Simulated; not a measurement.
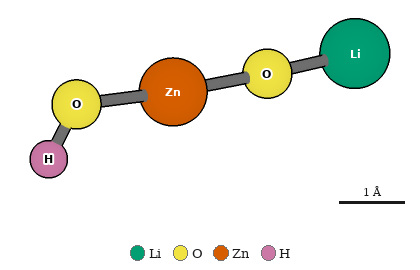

**Figure 1.** The input geometry (ball-and-stick view, seen at a tilt). Sticks mark near contacts. Bond lengths as drawn: H–O 0.96 Å, Li–O 1.61 Å and O–Zn 1.73 to 1.78 Å.

## LiZnHO₂: single-point calculation

LiZnHO₂, SMILES [Li][O][Zn][OH], computed with RKS PBE-D4/def2-TZVPP.

The geometry is a minimum found at another level. The geometry comes from this level: PBE0-D4/def2-TZVP.

## Input file
```yaml
crystal:
  periodic: [false, false, false]
  atoms:
    - {symbol: Li, position_ang: [0.974032, -2.327571, 1.842474]}
    - {symbol: O, position_ang: [0.505248, -1.129989, 0.881754]}
    - {symbol: Zn, position_ang: [0.049003, 0.151918, -0.181750]}
    - {symbol: O, position_ang: [-0.326047, 1.466878, -1.326226]}
    - {symbol: H, position_ang: [-1.202235, 1.838774, -1.216252]}
basis:
  gaussian: {orbitals: def2-TZVPP}
hamiltonian: {xc: pbe, dispersion: d4}
```

Run on 2 threads of Arm Neoverse V2, 23 GiB of memory available, shared host.

Launched with:
```bash
dft run in.yaml --threads 2 --pin off --events-out ev --progress --plain --max-ram 4352MiB
```

## Log
```
Functional definition: PBE
  name "PBE"
  cite "Perdew, Burke & Ernzerhof, Phys. Rev. Lett. 77, 3865 (1996) doi:10.1103/PhysRevLett.77.3865"
  parent pbe
  parameter kappa = 0.804
  parameter beta = 0.06672455060314922
  exchange = pbe_x(kappa = kappa, mu = beta*pi^2/3)
  correlation = pbe_c(beta = beta)
1005 factors; their error is unknown
mean field evaluation 1: about -52703.0279 eV, gradient 1.2e2 eV
mean field evaluation 2: about -52450.1194 eV, gradient 2.8e2 eV
mean field evaluation 4: about -52718.3756 eV, gradient 9.4e1 eV
mean field evaluation 8: about -52726.5017 eV, gradient 3.8e-1 eV
mean field evaluation 16: about -52726.4924 eV, gradient 1.9e-4 eV
mean field -52726.49238063 eV, -1937.6628556880 hartree, gradient 2.4e-5 eV, S^2 0.000000; 0 other end points of the search recorded, 0 dependent functions left out
reference -52726.49242559 eV, -1937.6628573401 hartree; 25, 25 occupied and 134, 134 virtual orbitals, 1005 factors
Total energy: -52726.55908364 eV, -1937.6653069782 hartree
```

## Summary

| quantity | value |
| --- | --- |
| outcome | converged |
| total energy | −52726.5591 eV |
| mean-field energy | −52726.4924 eV |
| dispersion energy | −0.0667 eV |
| SCF solution under orbital rotations | stable |
| wall time | 1.6 s (CPU time 3 s) |
| peak memory | 0.18 GiB |
